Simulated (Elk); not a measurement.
# SnSe2: core-level binding energies

How much does it cost to lift a core electron of SnSe2 to the lowest free state? Whole and fractional holes are run in a cell of 3 atoms. Runs with the next element on that site test the Z+1 picture of a screened hole. The runs shown use Elk. Its runs: the reference run (Elk); hole of 1 electron in 2p3/2 of atom 1 (Sn) (Elk); hole of 0.5 electron in 2p3/2 of atom 1 (Sn) (Elk); hole of 1 electron in 2p1/2 of atom 1 (Sn) (Elk); atom 1 (Sn) replaced by Sb (Elk).

Program: Elk 11.2.3 with local patches. Level of theory: DFT LDA, with the methods named in each step. These are calculated values, not measurements.

## 1. Starting point

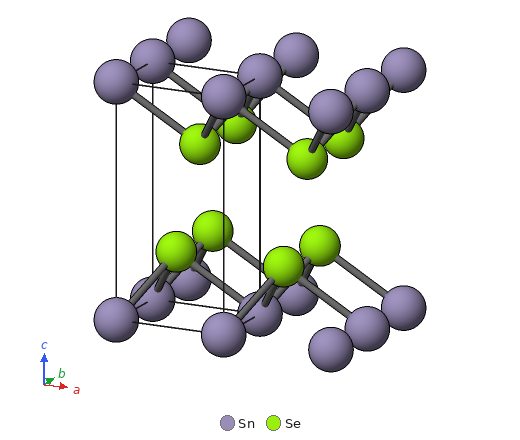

Start, viewed slightly off an axis; tin purple, selenium green. 2×2×1 cells are drawn. Atoms on the faces are drawn again on the opposite ones.

As a file:

```cif
data_structure
_symmetry_space_group_name_H-M 'P-3m1'
_symmetry_Int_Tables_number 164
_cell_length_a 3.8110
_cell_length_b 3.8110
_cell_length_c 6.1360
_cell_angle_alpha 90.000
_cell_angle_beta 90.000
_cell_angle_gamma 120.000
_cell_volume 77.18
loop_
_atom_site_label
_atom_site_type_symbol
_atom_site_symmetry_multiplicity
_atom_site_Wyckoff_symbol
_atom_site_fract_x
_atom_site_fract_y
_atom_site_fract_z
_atom_site_occupancy
Sn1 Sn 1 a 0.00000 0.00000 0.00000 1
Se1 Se 2 d 0.33333 0.66667 0.24900 1
```

The file gives the conventional cell by its symmetry; the runs use the cell typed in the input.

Elk's input and logs are in atomic units (hartree, bohr).

Atoms are numbered in the order of the input: Sn1, Se2, Se3.

## 2. Ground state, Elk

elk.in reads:

```
tasks
  0

xctype
  3

rgkmax
  7.0

gmaxvr
  12.0

lmaxapw
  8

lmaxo
  6

lmaxi
  3

nrmtscf
  1.5

nempty
  5

epspot
  1e-06

epsengy
  1e-05

maxscl
  120

lradstp
  4

swidth
  0.001

sppath
  './'

avec
  7.20174626095 0.00000000000 0.00000000000
  -3.60087313047 6.23689521355 0.00000000000
  0.00000000000 0.00000000000 11.59535950070

atoms
  2
  'Sn.in'
  1
  0.000000000000 0.000000000000 0.000000000000   0.000 0.000 0.000
  'Se.in'
  2
  0.333333333000 0.666666667000 0.249000000000   0.000 0.000 0.000
  0.666666667000 0.333333333000 0.751000000000   0.000 0.000 0.000

ngridk
  6 6 4
```

The species files are Elk's own, with the muffin-tin radius (rmt) typed in their fifth line:

```
Sn.in: 0.282843E-06    2.5000    49.2770    600    : rminsp, rmt, rmaxsp, nrmt
Se.in: 0.342997E-06    2.3000    37.1314    500    : rminsp, rmt, rmaxsp, nrmt
```

Command:

```sh
$ OMP_NUM_THREADS=1 elk
```

Standard output:

```text
┌─────────────────────────────────┐
│ Elk code version 11.2.3 started │
└─────────────────────────────────┘

┌──────────────────┐
│ Current task : 0 │
└──────────────────┘

[...]

[...]

┌──────────────────┐
│ Elk code stopped │
└──────────────────┘
```

INFO.OUT:

```text
┌─────────────────────────┐
│ Elk code version 11.2.3 │
└─────────────────────────┘

All units are atomic (Hartree, Bohr, etc.)

┌─────────────────────────────────────────────────┐
│ Ground-state run starting from atomic densities │
└─────────────────────────────────────────────────┘

Lattice vectors :
   7.201746261       0.000000000       0.000000000
  -3.600873130       6.236895214       0.000000000
   0.000000000       0.000000000       11.59535950

Reciprocal lattice vectors :
  0.8724530245      0.5037109886      -0.000000000
   0.000000000       1.007421977       0.000000000
   0.000000000      -0.000000000      0.5418706774

Unit cell volume      :    520.8233915
Brillouin zone volume :   0.4762655009

Muffin-tin inner radius fraction :   0.1000000000E-01

Nuclei treated as point charges

Species : 1 (Sn)
 parameters loaded from : Sn.in
 name : tin
 nuclear charge    :   -50.00000000
 electronic charge :    50.00000000
 atomic mass :    216395.0922
 muffin-tin radius :    2.500000000
 number of radial points in muffin-tin :    897
 inner part over the whole radius :   0.9926607715E-02
 number on inner part of muffin-tin    :    645
 approximate nuclear radius :   0.8828114845E-04
 number of mesh points to nuclear radius :    337
 atomic positions (lattice), magnetic fields (Cartesian) :
  1 :   0.00000000  0.00000000  0.00000000    0.00000000  0.00000000  0.00000000

Species : 2 (Se)
 parameters loaded from : Se.in
 name : selenium
 nuclear charge    :   -34.00000000
 electronic charge :    34.00000000
 atomic mass :    143935.2749
 muffin-tin radius :    2.300000000
 number of radial points in muffin-tin :    749
 inner part over the whole radius :   0.9503408368E-02
 number on inner part of muffin-tin    :    533
 approximate nuclear radius :   0.7785908700E-04
 number of mesh points to nuclear radius :    271
 atomic positions (lattice), magnetic fields (Cartesian) :
  1 :   0.33333333 -0.33333333  0.24900000    0.00000000  0.00000000  0.00000000
  2 :  -0.33333333  0.33333333 -0.24900000    0.00000000  0.00000000  0.00000000

Total number of atoms per unit cell :    3
Total muffin-tin volume :    167.3798678
 ratio of muffin-tin to unit cell volume :   0.3213754807

Spin treatment :
 spin-unpolarised

Number of Bravais lattice symmetries :   24
Number of crystal symmetries         :   12
Crystal has inversion symmetry
Real symmetric eigensolver will be used

k-point grid :      6     6     4
k-point offset :    0.000000000       0.000000000       0.000000000
k-point set is reduced with full crystal symmetry group
Total number of k-points :       24

Muffin-tin radius times maximum |G+k| :    7.000000000
 using average radius
Maximum |G+k| for APW functions       :    2.957746479
Maximum (1/2)|G+k|²                   :    4.374132117
Maximum |G| for potential and density :    12.00000000
Constant for pseudocharge density :    8
 order of it for each species :   15  15
 order of it for pair densities of each species (exact exchange by exxq0 0: 15) :   11   9
Radial integration step length :    4

G-vector grid sizes :     28    28    45
Number of G-vectors :    15243

Maximum angular momentum used for
 APW functions            :    8
 outer part of muffin-tin :    6
 inner part of muffin-tin :    3

Total nuclear charge    :   -118.0000000
Total core charge       :    66.00000000
Total valence charge    :    52.00000000
Total excess charge     :    0.000000000
Total electronic charge :    118.0000000

Effective Wigner radius, rₛ :    1.017591073

Number of empty states         :     15
Total number of valence states :     42
Total number of core states    :     66

Third-order local-orbitals added for an l without core states : T
Total number of local-orbitals :     57

Exchange-correlation functional :      3     0     0
 Perdew-Wang/Ceperley-Alder, Phys. Rev. B 45, 13244 (1992)
 gradient requirement :    0
 local density approximation (LDA)

Smearing type :    3
 Fermi-Dirac
Smearing width :   0.1000000000E-02
Effective electronic temperature (K) :    315.7750248

Mixing type :    3
 Broyden mixing, J. Phys. A: Math. Gen. 17, L317 (1984)

Kohn-Sham potential initialised from atomic data

┌──────────────────────────────┐
│ Self-consistent loop started │
└──────────────────────────────┘

┌─────────────────┐
│ Loop number : 1 │
└─────────────────┘

Energies :
 Fermi                       :     0.58940913744493E-01
 sum of occupied eigenvalues :     -6551.1341838957
 electron kinetic            :      11464.002000842
 core electron kinetic       :      10809.212471839
 Coulomb                     :     -22162.885184667
 Coulomb potential           :     -17570.220393356
 nuclear-nuclear             :     -1097.6154450812
 electron-nuclear            :     -24581.889321306
 Hartree                     :      3516.6195817199
 Madelung                    :     -13377.774987989
 xc potential                :     -444.91579138167
 exchange                    :     -318.72180820906
 correlation                 :     -10.946157316831
 electron entropic           :    -0.15604867218086E-10
 total energy                :     -11028.551149351

Density of states at Fermi energy :   0.7505260765E-06
 (states/Hartree/unit cell)

Estimated indirect band gap :   0.3789627972E-01
 from k-point 1 to k-point 11
Estimated direct band gap   :   0.4146018774E-01
 at k-point 1

Charges :
 core                        :    66.00000000
 valence                     :    52.00000000
 interstitial                :    5.611240070
 muffin-tins (core leakage)
  species : 1 (Sn)
   atom 1                    :    47.74311421     (  0.1283934866E-03)
  species : 2 (Se)
   atom 1                    :    32.32282286     (  0.1154822764E-03)
   atom 2                    :    32.32282286     (  0.1154822764E-03)
 total in muffin-tins        :    112.3887599
 total calculated charge     :    117.9989588
 total charge                :    118.0000000
 error                       :   0.1041198177E-02

┌─────────────────┐
│ Loop number : 2 │
└─────────────────┘

Energies :
 Fermi                       :     0.59967264642186E-01
 sum of occupied eigenvalues :     -6551.0588083407
 electron kinetic            :      11463.599075777
 core electron kinetic       :      10808.986084101
 Coulomb                     :     -22162.916324473
 Coulomb potential           :     -17570.187595388
 nuclear-nuclear             :     -1097.6154450812
 electron-nuclear            :     -24581.982583049
 Hartree                     :      3516.6817036564
 Madelung                    :     -13377.822526779
 xc potential                :     -444.47028872977
 exchange                    :     -318.72265104795
 correlation                 :     -10.946158205317
 electron entropic           :    -0.17665200659800E-10
 total energy                :     -11028.986057949

Density of states at Fermi energy :   0.8554854686E-06
 (states/Hartree/unit cell)

Estimated indirect band gap :   0.3761648812E-01
 from k-point 1 to k-point 11
Estimated direct band gap   :   0.4122217933E-01
 at k-point 1

Charges :
 core                        :    66.00000000
 valence                     :    52.00000000
 interstitial                :    5.612573084
 muffin-tins (core leakage)
  species : 1 (Sn)
   atom 1                    :    47.74701652     (  0.1282773884E-03)
  species : 2 (Se)
   atom 1                    :    32.32020520     (  0.1154923550E-03)
   atom 2                    :    32.32020520     (  0.1154923550E-03)
 total in muffin-tins        :    112.3874269
 total calculated charge     :    117.9989594
 total charge                :    118.0000000
 error                       :   0.1040615307E-02

RMS change in Kohn-Sham potential (target) :   0.9328982624E-01 (  0.1000000000E-05)
Absolute change in total energy (target)   :   0.4349085979     (  0.1000000000E-04)

[... loops left out ...]

┌──────────────────┐
│ Loop number : 16 │
└──────────────────┘

Energies :
 Fermi                       :     0.16952415779199
 sum of occupied eigenvalues :     -6540.2451772442
 electron kinetic            :      11466.110211769
 core electron kinetic       :      10809.791224909
 Coulomb                     :     -22164.365371170
 Coulomb potential           :     -17569.349060305
 nuclear-nuclear             :     -1097.6154450812
 electron-nuclear            :     -24585.648724317
 Hartree                     :      3518.8987982281
 Madelung                    :     -13379.690841017
 xc potential                :     -437.00632870741
 exchange                    :     -318.76427224503
 correlation                 :     -10.946059180582
 electron entropic           :    -0.61531462435501E-08
 total energy                :     -11027.965490833

Density of states at Fermi energy :   0.4340125517E-03
 (states/Hartree/unit cell)

Estimated indirect band gap :   0.2518664318E-01
 from k-point 1 to k-point 11
Estimated direct band gap   :   0.3199782212E-01
 at k-point 1

Charges :
 core                        :    66.00000000
 valence                     :    52.00000000
 interstitial                :    5.687288676
 muffin-tins (core leakage)
  species : 1 (Sn)
   atom 1                    :    47.90850685     (  0.1228288474E-03)
  species : 2 (Se)
   atom 1                    :    32.20210224     (  0.1141711231E-03)
   atom 2                    :    32.20210224     (  0.1141711231E-03)
 total in muffin-tins        :    112.3127113
 total calculated charge     :    117.9990119
 total charge                :    118.0000000
 error                       :   0.9881189457E-03

RMS change in Kohn-Sham potential (target) :   0.8402031978E-08 (  0.1000000000E-05)
Absolute change in total energy (target)   :   0.5482137567E-05 (  0.1000000000E-04)

Convergence targets achieved

┌──────────────────┐
│ Loop number : 17 │
└──────────────────┘

Energies :
 Fermi                       :     0.16952415156781
 sum of occupied eigenvalues :     -6540.2451781448
 electron kinetic            :      11466.110210722
 core electron kinetic       :      10809.791224465
 Coulomb                     :     -22164.365370959
 Coulomb potential           :     -17569.349060161
 nuclear-nuclear             :     -1097.6154450812
 electron-nuclear            :     -24585.648724123
 Hartree                     :      3518.8987982448
 Madelung                    :     -13379.690840879
 xc potential                :     -437.00632870510
 exchange                    :     -318.76427224521
 correlation                 :     -10.946059180812
 electron entropic           :    -0.61531468325161E-08
 total energy                :     -11027.965491670

Density of states at Fermi energy :   0.4340126050E-03
 (states/Hartree/unit cell)

Estimated indirect band gap :   0.2518664293E-01
 from k-point 1 to k-point 11
Estimated direct band gap   :   0.3199782411E-01
 at k-point 1

Charges :
 core                        :    66.00000000
 valence                     :    52.00000000
 interstitial                :    5.687288678
 muffin-tins (core leakage)
  species : 1 (Sn)
   atom 1                    :    47.90850685     (  0.1228288473E-03)
  species : 2 (Se)
   atom 1                    :    32.20210223     (  0.1141711196E-03)
   atom 2                    :    32.20210223     (  0.1141711196E-03)
 total in muffin-tins        :    112.3127113
 total calculated charge     :    117.9990119
 total charge                :    118.0000000
 error                       :   0.9881189376E-03

┌──────────────────────────────┐
│ Self-consistent loop stopped │
└──────────────────────────────┘

Warning : core states of species 1 leak from the muffin-tin :   0.1228288473E-03

Warning : core states of species 2 leak from the muffin-tin :   0.1141711196E-03

Wrote STATE.OUT
```

EVALCORE.OUT:

```text
Species :    1 (Sn), atom :    1
 n =  1, l =  0, k =  1 :   -1063.991765
 n =  2, l =  0, k =  1 :   -160.3336958
 n =  2, l =  1, k =  1 :   -149.8277162
 n =  2, l =  1, k =  2 :   -141.3635041
 n =  3, l =  0, k =  1 :   -30.65322025
 n =  3, l =  1, k =  1 :   -26.37877410
 n =  3, l =  1, k =  2 :   -24.83338424
 n =  3, l =  2, k =  2 :   -17.24921277
 n =  3, l =  2, k =  3 :   -16.92982386
 n =  4, l =  0, k =  1 :   -4.573676200

Species :    2 (Se), atom :    1
 n =  1, l =  0, k =  1 :   -458.2205574
 n =  2, l =  0, k =  1 :   -58.55067674
 n =  2, l =  1, k =  1 :   -52.53820516
 n =  2, l =  1, k =  2 :   -51.00659130
 n =  3, l =  0, k =  1 :   -7.417338662
 n =  3, l =  1, k =  1 :   -5.360945197
 n =  3, l =  1, k =  2 :   -5.144752675

Species :    2 (Se), atom :    2
 n =  1, l =  0, k =  1 :   -458.2205574
 n =  2, l =  0, k =  1 :   -58.55067674
 n =  2, l =  1, k =  1 :   -52.53820516
 n =  2, l =  1, k =  2 :   -51.00659130
 n =  3, l =  0, k =  1 :   -7.417338662
 n =  3, l =  1, k =  1 :   -5.360945197
 n =  3, l =  1, k =  2 :   -5.144752675
```

It took 31 s on 1 thread of Intel Xeon Platinum 8175M at 2.50GHz (Skylake/Cascade Lake), shared host; peak memory 0.07 GiB.

Result: gap on the k mesh 0.69 eV.

(Part 1 of 3 ends here.)
